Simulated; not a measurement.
# Phonon dispersion of AlAs

AlAs (space group F4̄3m, No. 216); a = 5.629 Å. The plot shows phonons computed with LDA from force constants that density-functional perturbation theory gave on 4 × 4 × 4 wavevectors (a plane-wave cutoff of 420 eV and 8 × 8 × 8 k-points), at the computed lattice constants. Acoustic and optical branches have colours of their own. The density of states beside it is slightly smoothed.

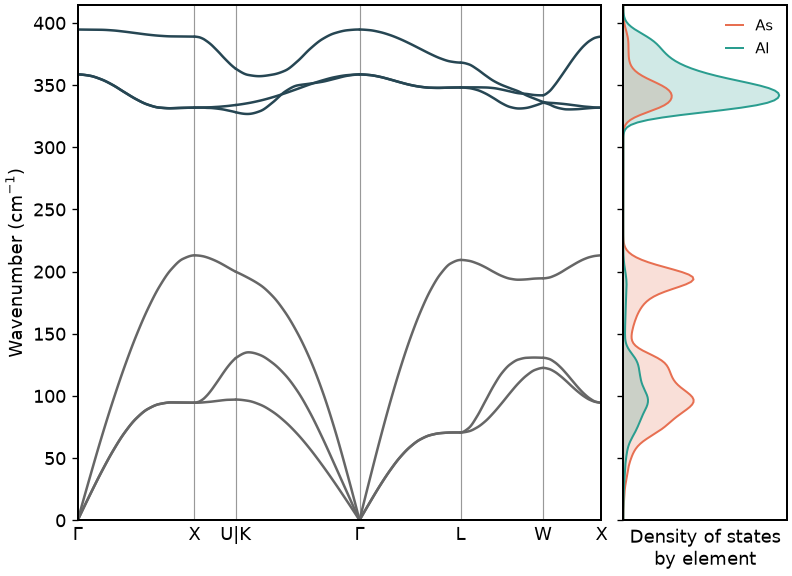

## Exercises

1. Which of the acoustic branches coincide along a line from Γ?
2. What do the slopes of the acoustic branches at Γ tell?
3. How many atoms does the primitive cell hold, judging by the number of branches?
4. What is the highest frequency on the path, in cm⁻¹ and in meV?

## Answers

1. Along Γ–X, for example, the two lowest branches coincide: they are the transverse acoustic pair, which reaches 94.5 cm⁻¹ at X.
2. The slopes of the acoustic branches next to Γ give speeds of sound towards X of 3.3 km/s for the two transverse waves and 5.6 km/s for the longitudinal one.
3. Two: there are 6 branches, three for each atom.
4. 395 cm⁻¹, which is 48.9 meV.

Under the gap As carries about 80 % of the kinetic energy, over it Al carries about 80 %. Close to Γ the long-range electric field of the longitudinal optical vibrations matters: towards X the highest mode starts at 395 cm⁻¹, while without that field no zone-centre mode would lie above 358 cm⁻¹.

Cost of the run (DFPT phonons, LDA, AlAs, 2 atoms, k-mesh 8×8×8, cutoff 420 eV, q-mesh 4×4×4): 82 s of wall time on 4 threads of Arm Neoverse V1, shared host.
